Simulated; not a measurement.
## Formation energy and levels of the hydrogen interstitial H_i (antibonding, by N) in GaN (F-43m)

Charge states of H_i (antibonding, by N) in GaN (F-43m), set against the band edges. Model: a cell of 54 host atoms with 1 H put in.

Calculated with an electronic-structure code; place-levels on r2SCAN runs: charge-transition levels and formation energies with image-charge correction and potential alignment at the atomic sites; PAW set soft_1.

## 1. The starting structure

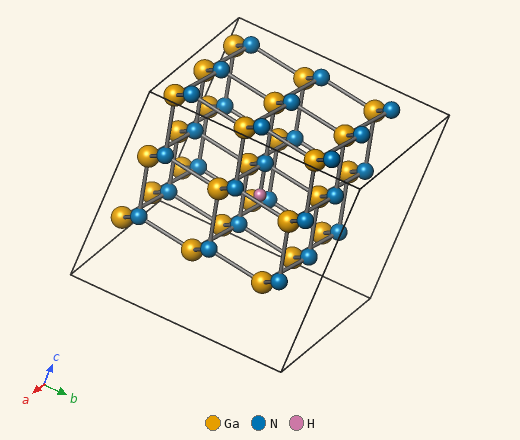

Start, viewed from a free direction; gallium orange, nitrogen blue, hydrogen pink.

The cell holds 55 atoms: 27 Ga, 27 N and 1 H. Its edges and angles: a = 9.685 Å, b = 9.685 Å, c = 9.685 Å, α = 60.0°, β = 60.0°, γ = 60.0°. It derives from GaN (space group F-43m). Nearest the centre at fractional (0.461, 0.461, 0.285): H55 at 0.00 Å, N28 at 1.05 Å, Ga27 at 1.90 Å, Ga33 at 1.90 Å, Ga45 at 1.90 Å, N26 at 2.45 Å, N44 at 2.45 Å, N32 at 2.45 Å.

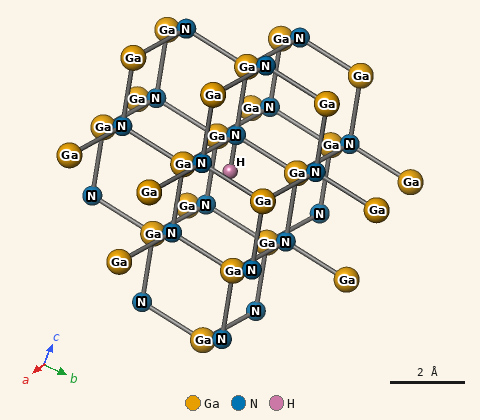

The atoms within 5 Å of the centre.

Structure file:

```xyz
55
Lattice="0.0000 6.8485 6.8485 6.8485 0.0000 6.8485 6.8485 6.8485 0.0000" Properties=species:S:1:pos:R:3 pbc="T T T"
Ga    0.0000    0.0000    0.0000
N     1.1414    1.1414    1.1414
Ga    2.2828    2.2828    0.0000
N     3.4243    3.4243    1.1414
Ga    4.5657    4.5657    0.0000
N     5.7071    5.7071    1.1414
Ga    2.2828    0.0000    2.2828
N     3.4243    1.1414    3.4243
Ga    4.5657    2.2828    2.2828
N     5.7071    3.4243    3.4243
Ga    6.8485    4.5657    2.2828
N     7.9899    5.7071    3.4243
Ga    4.5657    0.0000    4.5657
N     5.7071    1.1414    5.7071
Ga    6.8485    2.2828    4.5657
N     7.9899    3.4243    5.7071
Ga    9.1313    4.5657    4.5657
N    10.2728    5.7071    5.7071
Ga    0.0000    2.2828    2.2828
N     1.1414    3.4243    3.4243
Ga    2.2828    4.5657    2.2828
N     3.4243    5.7071    3.4243
Ga    4.5657    6.8485    2.2828
N     5.7071    7.9899    3.4243
Ga    2.2828    2.2828    4.5657
N     3.4243    3.4243    5.7071
Ga    4.5657    4.5657    4.5657
N     5.7071    5.7071    5.7071
Ga    6.8485    6.8485    4.5657
N     7.9899    7.9899    5.7071
Ga    4.5657    2.2828    6.8485
N     5.7071    3.4243    7.9899
Ga    6.8485    4.5657    6.8485
N     7.9899    5.7071    7.9899
Ga    9.1313    6.8485    6.8485
N    10.2728    7.9899    7.9899
Ga    0.0000    4.5657    4.5657
N     1.1414    5.7071    5.7071
Ga    2.2828    6.8485    4.5657
N     3.4243    7.9899    5.7071
Ga    4.5657    9.1313    4.5657
N     5.7071   10.2728    5.7071
Ga    2.2828    4.5657    6.8485
N     3.4243    5.7071    7.9899
Ga    4.5657    6.8485    6.8485
N     5.7071    7.9899    7.9899
Ga    6.8485    9.1313    6.8485
N     7.9899   10.2728    7.9899
Ga    4.5657    4.5657    9.1313
N     5.7071    5.7071   10.2728
Ga    6.8485    6.8485    9.1313
N     7.9899    7.9899   10.2728
Ga    9.1313    9.1313    9.1313
N    10.2728   10.2728   10.2728
H     5.1037    5.1037    6.3104
```

Screening for the image-charge correction: ε∞ = 6.00, ε0 = 10.56, computed on the host (DFPT, PBEsol, on the r2SCAN cell), and a cell off the functional's own equilibrium shifts the ionic part.

The relaxed host is scaled by +1.5 % along all axes; the dielectric constants are those of the unstrained host.

The cell's shortest repeat is 9.7 Å.

## 2. What was run first

A transition level is the Fermi level at which two charge states cost the same, so each charge needs its own total energy, at its own relaxed structure.

Random displacements of about 0.05 Å break the site symmetry at the start, so that the relaxation can reach a distorted minimum if there is one. Forces are taken on a 2×2×2 shifted mesh. The cell holds 1 electron more than the neutral one, with a uniform background that keeps it neutral on the whole.

The sampling was tested on the host first: at the k-points planned (1x1x1 shifted 0.25 0.25 0.25) its energy lies 0.066 eV an atom from the dense-mesh value, so the final energies take a denser sampling.

One of the inputs; charge, spin and start change from state to state.

Contents of qm1.relax/input.yaml:

```yaml
crystal:
  lattice:
    - [0.0, 6.84850019, 6.84850019]
    - [6.84850019, 0.0, 6.84850019]
    - [6.84850019, 6.84850019, 0.0]
  atoms:
    - { symbol: Ga, position: [0.0, 0.0, 0.0] }
    - { symbol: "N", position: [0.08333333, 0.08333333, 0.08333333] }
    - { symbol: Ga, position: [0.0, 0.0, 0.33333333] }
    - { symbol: "N", position: [0.08333333, 0.08333333, 0.41666667] }
    - { symbol: Ga, position: [0.0, 0.0, 0.66666667] }
    - { symbol: "N", position: [0.08333333, 0.08333333, 0.75] }
    - { symbol: Ga, position: [0.0, 0.33333333, 0.0] }
    - { symbol: "N", position: [0.08333333, 0.41666667, 0.08333333] }
    - { symbol: Ga, position: [0.0, 0.33333333, 0.33333333] }
    - { symbol: "N", position: [0.08333333, 0.41666667, 0.41666667] }
    - { symbol: Ga, position: [0.0, 0.33333333, 0.66666667] }
    - { symbol: "N", position: [0.08333333, 0.41666667, 0.75] }
    - { symbol: Ga, position: [0.0, 0.66666667, 0.0] }
    - { symbol: "N", position: [0.08333333, 0.75, 0.08333333] }
    - { symbol: Ga, position: [0.0, 0.66666667, 0.33333333] }
    - { symbol: "N", position: [0.08333333, 0.75, 0.41666667] }
    - { symbol: Ga, position: [0.0, 0.66666667, 0.66666667] }
    - { symbol: "N", position: [0.08333333, 0.75, 0.75] }
    - { symbol: Ga, position: [0.33333333, 0.0, 0.0] }
    - { symbol: "N", position: [0.41666667, 0.08333333, 0.08333333] }
    - { symbol: Ga, position: [0.33333333, 0.0, 0.33333333] }
    - { symbol: "N", position: [0.41666667, 0.08333333, 0.41666667] }
    - { symbol: Ga, position: [0.33333333, 0.0, 0.66666667] }
    - { symbol: "N", position: [0.41666667, 0.08333333, 0.75] }
    - { symbol: Ga, position: [0.33333333, 0.33333333, 0.0] }
    - { symbol: "N", position: [0.41666667, 0.41666667, 0.08333333] }
    - { symbol: Ga, position: [0.33333333, 0.33333333, 0.33333333] }
    - { symbol: "N", position: [0.41666667, 0.41666667, 0.41666667] }
    - { symbol: Ga, position: [0.33333333, 0.33333333, 0.66666667] }
    - { symbol: "N", position: [0.41666667, 0.41666667, 0.75] }
    - { symbol: Ga, position: [0.33333333, 0.66666667, 0.0] }
    - { symbol: "N", position: [0.41666667, 0.75, 0.08333333] }
    - { symbol: Ga, position: [0.33333333, 0.66666667, 0.33333333] }
    - { symbol: "N", position: [0.41666667, 0.75, 0.41666667] }
    - { symbol: Ga, position: [0.33333333, 0.66666667, 0.66666667] }
    - { symbol: "N", position: [0.41666667, 0.75, 0.75] }
    - { symbol: Ga, position: [0.66666667, 0.0, 0.0] }
    - { symbol: "N", position: [0.75, 0.08333333, 0.08333333] }
    - { symbol: Ga, position: [0.66666667, 0.0, 0.33333333] }
    - { symbol: "N", position: [0.75, 0.08333333, 0.41666667] }
    - { symbol: Ga, position: [0.66666667, 0.0, 0.66666667] }
    - { symbol: "N", position: [0.75, 0.08333333, 0.75] }
    - { symbol: Ga, position: [0.66666667, 0.33333333, 0.0] }
    - { symbol: "N", position: [0.75, 0.41666667, 0.08333333] }
    - { symbol: Ga, position: [0.66666667, 0.33333333, 0.33333333] }
    - { symbol: "N", position: [0.75, 0.41666667, 0.41666667] }
    - { symbol: Ga, position: [0.66666667, 0.33333333, 0.66666667] }
    - { symbol: "N", position: [0.75, 0.41666667, 0.75] }
    - { symbol: Ga, position: [0.66666667, 0.66666667, 0.0] }
    - { symbol: "N", position: [0.75, 0.75, 0.08333333] }
    - { symbol: Ga, position: [0.66666667, 0.66666667, 0.33333333] }
    - { symbol: "N", position: [0.75, 0.75, 0.41666667] }
    - { symbol: Ga, position: [0.66666667, 0.66666667, 0.66666667] }
    - { symbol: "N", position: [0.75, 0.75, 0.75] }
    - { symbol: H, position: [0.460716, 0.460716, 0.284518] }
  host:
    repeats: [3, 3, 3]
    atoms:
      - { symbol: Ga, position: [0.0, 0.0, 0.0] }
      - { symbol: "N", position: [0.25, 0.25, 0.25] }
total_charge: -1
basis:
  ecutwfc: 500
  xc_grid: 2
hamiltonian:
  xc: r2scan
  pseudopotentials: { kind: paw, paw: { folder: soft_1 } }
kpoints:
  mp_grid: { grid: [2, 2, 2], shift: [0.5, 0.5, 0.5] }
scf:
  occupations: { method: fixed }
  max_iter: 60
output:
  forces: true
  charged_corrections:
    epsilon: 6.0
    static_epsilon: 10.56
    defect_position: [0.460716, 0.460716, 0.284518]
relax:
  f_tol: 0.02
  max_steps: 80
  random_displacement: { amplitude: 0.05, seed: 1322 }
checkpoint:
  write: "../qm1.relax.run"
  compress: false
  write_wavefunctions: true
  write_every: 100000
```

Started as:

```
$ dft run input.yaml --threads 4 --pin off --max-ram 7536MiB --backend cpu --events-out ev --progress --plain --runs-dir out
```

The run of this state that the levels use, under r2SCAN:

Contents of qm1.point/input.yaml:

```yaml
crystal:
  checkpoint: "../qm1.relax.run"
  host: checkpoint
total_charge: -1
basis:
  ecutwfc: 500
  xc_grid: 2
hamiltonian:
  xc: r2scan
  pseudopotentials: { kind: paw, paw: { folder: soft_1 } }
kpoints:
  mp_grid: { grid: [2, 2, 2], shift: [0.5, 0.5, 0.5] }
scf:
  occupations: { method: fixed }
  max_iter: 60
output:
  forces: true
  eigenvalues: true
  charged_corrections:
    epsilon: 6.0
    static_epsilon: 10.56
    defect_position: [0.460716, 0.460716, 0.284518]
  eigenstates: { localisation: true }
  populations: true
  band_densities: [{ bands: [v1, v1] }, { bands: [c1, c1] }]
  write_density: true
  write_potential: true
  volumetric_format: npy
checkpoint:
  read: "../qm1.relax.run"
  write: "../qm1.point.run"
  compress: false
  write_wavefunctions: false
  write_every: 100000
```

Relaxations under r2SCAN at a 2×2×2 shifted mesh; times on 4 threads of Intel Xeon Platinum 8559C (Emerald Rapids), shared host:

```tsv
charge	moment (μB)	occupations	outcome	steps	largest displacement against the far atoms (Å)	time
−1	0	fixed	converged	14	0.80	6.9 min
0	1	fixed	converged	14	0.60	19 min
+1	0	fixed	converged	7	0.18	4 min
−1	2	fixed	converged	9	0.66	12 min
```

Single points under r2SCAN at a 2×2×2 shifted mesh; times on 4 threads of Intel Xeon Platinum 8559C (Emerald Rapids), shared host:

```tsv
charge	moment (μB)	occupations	outcome	time
−1	0	fixed	converged	37 s
0	1	fixed	converged	83 s
+1	0	fixed	converged	35 s
−1	2	fixed	converged	60 s
```

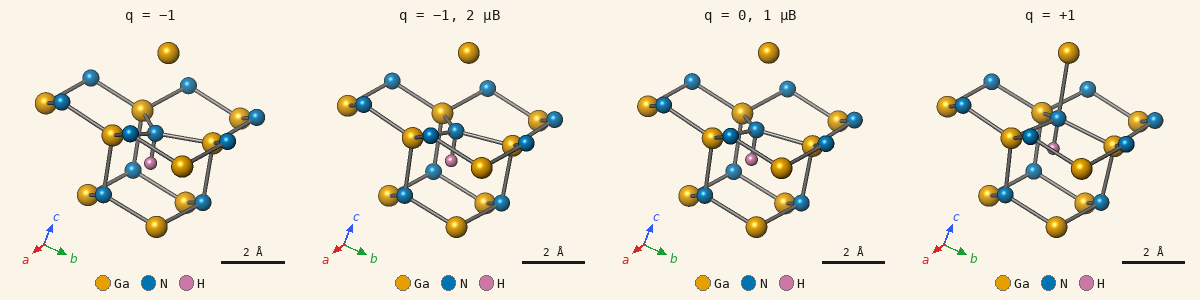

The structures near the centre after relaxation with r2SCAN, by charge. Bonds to atoms that aren't drawn are left out.

Distances (Å) from H55 to the nearest atoms after relaxation with r2SCAN:

```tsv
charge	moment (μB)	1.	2.	3.	4.	5.	6.
−1	0	N 1.01	N 2.09	N 2.10	N 2.10	Ga 2.23	Ga 2.24
−1	2	N 1.02	N 2.14	N 2.14	N 2.15	Ga 2.19	Ga 2.19
0	1	N 1.02	N 2.16	N 2.16	N 2.17	Ga 2.17	Ga 2.17
+1	0	N 1.03	Ga 2.08	Ga 2.09	Ga 2.09	N 2.35	N 2.35
```

## 3. place-levels, r2SCAN

A charged cell interacts with its images and the background, and its potential has another zero than the host's. place-levels removes the first by a point-charge model, screened by the static dielectric constant since the ions have relaxed around the charge, and the second by comparing potentials at atoms far from the defect.

The host is a run of the defect-free crystal in the same cutoffs, grids and k-points, so that basis and sampling errors cancel in part in the differences. The host is run in a cell of 2 atoms on a matching mesh. Its band edges are searched through the zone by a band path, so the gap is smaller than, or equal to, that on the mesh. Chemical potentials are energies per atom of H (H2 molecule), run with the same functional and cutoff.

Contents of levels.point.yaml:

```yaml
host:
  run: host.point.run
states: [qm1.point.run, q0_M1.point.run, qp1.point.run, qm1_M2.point.run]
geometry_from:
  qm1.point.run: qm1.relax.run
  q0_M1.point.run: q0_M1.relax.run
  qp1.point.run: qp1.relax.run
  qm1_M2.point.run: qm1_M2.relax.run
  host.point.run: host.relax.run
chemical_potentials:
  H:
    energy: -15.945394
    dataset: "<sha256 of the dataset>"
epsilon: 6.0
static_epsilon: 10.56
vertical:
  - { from: qm1.point.run, to: qm1.point_neutral.run }
  - { from: qp1.point.run, to: qp1.point_neutral.run }
  - { from: qm1_M2.point.run, to: qm1_M2.point_neutral.run }
```

Started as:

```
$ dft place-levels levels.point.yaml -- --threads 4 --pin off --max-ram 7536MiB
```

Numbers of over 12 decimals in the logs are rounded to 6 here.

Output:

```text
[... repeated set-up lines and file paths are left out, and long positions are rounded to six places ...]
(+1/0) 2.431 eV above the valence edge (+2.935 eV without the band-filling correction), in the conduction band; not on the lower envelope
(0/-1) 2.266 eV above the valence edge (+3.244 eV without the band-filling correction), in the conduction band; not on the lower envelope
(+1/-1) 2.348 eV above the valence edge (+3.089 eV without the band-filling correction), in the conduction band: charges between them are lowest nowhere
formation energy of charge +1: -0.098 eV with the Fermi level at the valence edge
formation energy of charge 0: +2.333 eV with the Fermi level at the valence edge
formation energy of charge -1: +4.599 eV with the Fermi level at the valence edge
vertical -1 to 0: no energy, since no alignment is typed
  the change from vertical[0].from (qm1.point.run) to vertical[0].to (qm1.point_neutral.run): by its potential at epsilon 6 it stands at 0.376 0.376 0.602, with an rms radius of about 2.4 Å (1.3 1.3 1.6 Å across the planes of the cell's vectors); [...]
vertical +1 to 0: no energy, since no alignment is typed
  the change from vertical[1].from (qp1.point.run) to vertical[1].to (qp1.point_neutral.run): by its potential at epsilon 6 it stands at 0.360 0.361 0.742, with an rms radius of about 5.0 Å (2.7 2.7 3.3 Å across the planes of the cell's vectors); [...]
vertical -1 to 0: no energy, since no alignment is typed
  the change from vertical[2].from (qm1_M2.point.run) to vertical[2].to (qm1_M2.point_neutral.run): by its potential at epsilon 6 it stands at 0.353 0.352 0.427, with an rms radius of about 5.4 Å (3.2 3.2 2.9 Å across the planes of the cell's vectors); [...]
  edges by r2scan, gap 1.868 eV; the host is sampled to repeats of 19.37 Å
  the defect's cells are sampled to repeats of 19.37 Å, like sampling
  charge +1: -112786.2630 eV with its correction of +0.257 eV, at epsilon 10.56, aligned at sites: +0.0288 eV, mean over 16 atomic sites at or beyond 4.84 Å from the defect at [0.4607, 0.4607, 0.2845], with +0.000000 for the charge's moments and without [...]
  charge 0: +0.000 eV for its dipole among its images, +0.000 omitted
  charge -1: -112762.5136 eV with its correction of +0.180 eV, at epsilon 10.56, aligned at sites: +0.0484 eV, mean over 16 atomic sites at or beyond 4.84 Å from the defect at [0.4607, 0.4607, 0.2845], with +0.000000 for the charge's moments and without [...]
  charge -1: states[3] (qm1_M2.point.run) stands 0.371 eV higher, with a moment of 2.00 μB against 0.00
  of states[2] (qp1.point.run): it parts from the run at its places by a charge that spreads by about 3.3 Å along one vector (1.4 Å or more is wide), by its potential at epsilon 6, taken for that of held ions (one typed too small widens it), where the cell [...]
  of states[1] (q0_M1.point.run): a band-filling correction moves a carrier to the host's band edge, which changes its energy by -0.504 eV; stability_check_not_made
  of states[0] (qm1.point.run): it parts from the run at its places by a charge that spreads by about 1.6 Å along one vector (1.4 Å or more is wide), by its potential at epsilon 6, taken for that of held ions (one typed too small widens it), where the cell [...]
  of states[3] (qm1_M2.point.run): it parts from the run at its places by a charge that spreads by about 3.2 Å along one vector (1.4 Å or more is wide), by its potential at epsilon 6, taken for that of held ions (one typed too small widens it), where the cell [...]
  of vertical[0].from (qm1.point.run): it parts from the run at its places by a charge that spreads by about 1.6 Å along one vector (1.4 Å or more is wide), by its potential at epsilon 6, taken for that of held ions (one typed too small widens it), where the [...]
  of vertical[0].to (qm1.point_neutral.run): stability_check_not_made
  of vertical[1].from (qp1.point.run): it parts from the run at its places by a charge that spreads by about 3.3 Å along one vector (1.4 Å or more is wide), by its potential at epsilon 6, taken for that of held ions (one typed too small widens it), where the [...]
  of vertical[1].to (qp1.point_neutral.run): stability_check_not_made
  of vertical[2].from (qm1_M2.point.run): its moments are held at its close (magnetization.spin_locking), by a field of 0.191 eV a Bohr magneton, and its energy and levels are of the state that this holds: a run that lets them go can end lower; [...]
  of vertical[2].to (qm1_M2.point_neutral.run): stability_check_not_made
```

Run time: 0.43 s. Hardware: 4 threads of Intel Xeon Platinum 8559C (Emerald Rapids), shared host.

Levels between the charges placed, in eV above the valence top:

```tsv
	gap (eV)	(+1/0)	(0/−1)
r2SCAN	1.87	2.43	2.27
```

Corrections by state:

```tsv
charge	moment (μB)	image terms and alignment (eV)	band filling (eV)	ε used	over the lowest of its charge, as the program ranks them, band filling apart (eV)
+1	0.0	0.257	-	10.56	0.000
0	1.0	0.000	-0.504	-	0.000
−1	0.0	0.180	-1.482	10.56	0.000
−1	2.0	0.117	-	10.56	0.371
```

The charged structures listed were also run neutral, and place-levels reads from each pair, by the potential or the spins, how wide the charge is by which they differ; that can be the carrier of either run.

```tsv
charge	rms radius (Å)	spread where it is widest against the cell (Å)	wide from (Å)	reading
+1	5.0	3.28	1.37	wide
−1	2.4	1.56	1.37	wide
```

The neutral runs of these pairs need not share the spin of the lowest neutral state, and very wide values only mean spread over the cell.

From the program's caveats on the states, each cut to its opening words:

- charge +1: it parts from the run at its places by a charge that spreads by about 3.3 Å along one vector (1.4 Å or more is wide), by its potential at epsilon 6, taken for [...]
- charge 0 (1 μB): a band-filling correction moves a carrier to the host's band edge, which changes its energy by -0.504 eV
- charge 0 (1 μB), −1 (2 μB): flagged: stability check not made
- charge −1: it parts from the run at its places by a charge that spreads by about 1.6 Å along one vector (1.4 Å or more is wide), by its potential at epsilon 6, taken for [...]
- charge −1: a band-filling correction moves a carrier to the host's band edge, which changes its energy by -1.482 eV
- charge −1 (2 μB): it parts from the run at its places by a charge that spreads by about 3.2 Å along one vector (1.4 Å or more is wide), by its potential at epsilon 6, taken for [...]
- charge −1 (2 μB): its moments are held at its close (magnetization.spin_locking), by a field of 0.191 eV a Bohr magneton, and its energy and levels are of the state that this [...]

Chemical potentials of the elements' reference phases, run alike. Formation energy by charge state (elemental references; gap 1.87 eV):

```tsv
charge	at valence top (eV)	at conduction bottom (eV)	correction included (eV)
+1	-0.10	1.77	0.26
0	2.33	2.33	-0.50
−1	4.60	2.73	-1.30
```

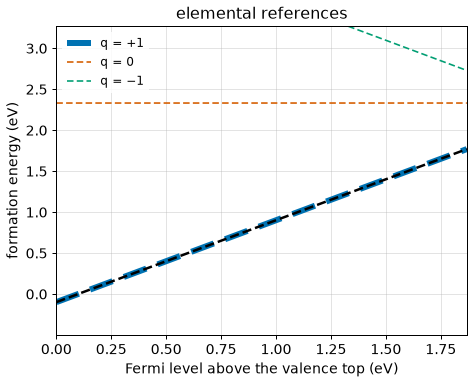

Formation energy against Fermi level; the thick line follows the lowest charge state.

The charge transition levels (eV, zero at the valence-band top of the host):

```tsv
	conduction bottom	valence top
H_i (antibonding, by N)	1.87	0.00
```

```tsv
	level	energy (eV)
H_i (antibonding, by N)	(+1/−1)	2.35
```

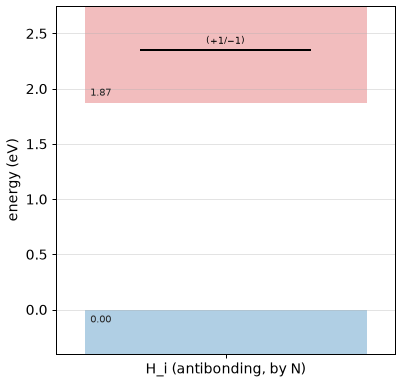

Charge transition levels. Shaded: valence and conduction bands.

## 4. Outcome

```json
{
  "gap of the host": "1.87 eV (r2SCAN)",
  "level (plus 1/0)": "2.43 eV above the valence top, past the conduction bottom, not a change between lowest states (2.93 eV above the valence top without the band-filling term)",
  "level (0/minus 1)": "2.27 eV above the valence top, past the conduction bottom, not a change between lowest states (3.24 eV above the valence top without the band-filling term)",
  "lowest of the charges placed, just above the valence top (0.02 eV)": "+1",
  "lowest of the charges placed, just below the conduction bottom (0.02 eV)": "+1",
  "lowest formation energy at mid-gap of the charges run, elemental references": "0.84 eV"
}
```

**Reading.** Of the charges placed (−1, 0 and +1), +1 is the lowest from 0.02 eV above the valence top to 0.02 eV below the conduction bottom, a gap of 1.87 eV. Charges above +1 were not placed, so these runs say nothing of levels that involve them. States placed: +1 at 0 μB; 0 at 1 μB; −1 at 0 μB and 2 μB. Other spin states or structures, where not listed, weren't placed. The program finds carriers beyond a band edge of the host and adds a band-filling term at charge −1 (-1.48 eV) and 0 (-0.50 eV); steps to such a charge show no bound level, and a defect level inside a band would be read the same way. H is taken at its element; compounds, which aren't counted here, bound the chemical potentials and would shift these formation energies. Keep in mind: r2SCAN makes the gap too small and tends to spread out bound carriers; where a gas molecule sets a chemical potential or the host's formation energy, its binding is uncorrected.

[Logs are printed without paths, hosts, clocks, repeated set-up lines and the standing remarks that a program may print on its own settings, such as how far it seeks lower states.]

[Hosts, paths, dates, database ids (printed as entryN), source tags and the programs' standing remarks are cut or masked in the printed files.]

[Where a table of states has a column of steps, it counts the stored structures, which are thinned; the runs took as many ionic steps or more.]

[A defect's name tells the site on which it was built; relaxed atoms can leave that site.]

[For some hosts the program warned that the k-mesh of the response run may be too coarse for force constants and the static dielectric constant; such warnings are not shown here.]
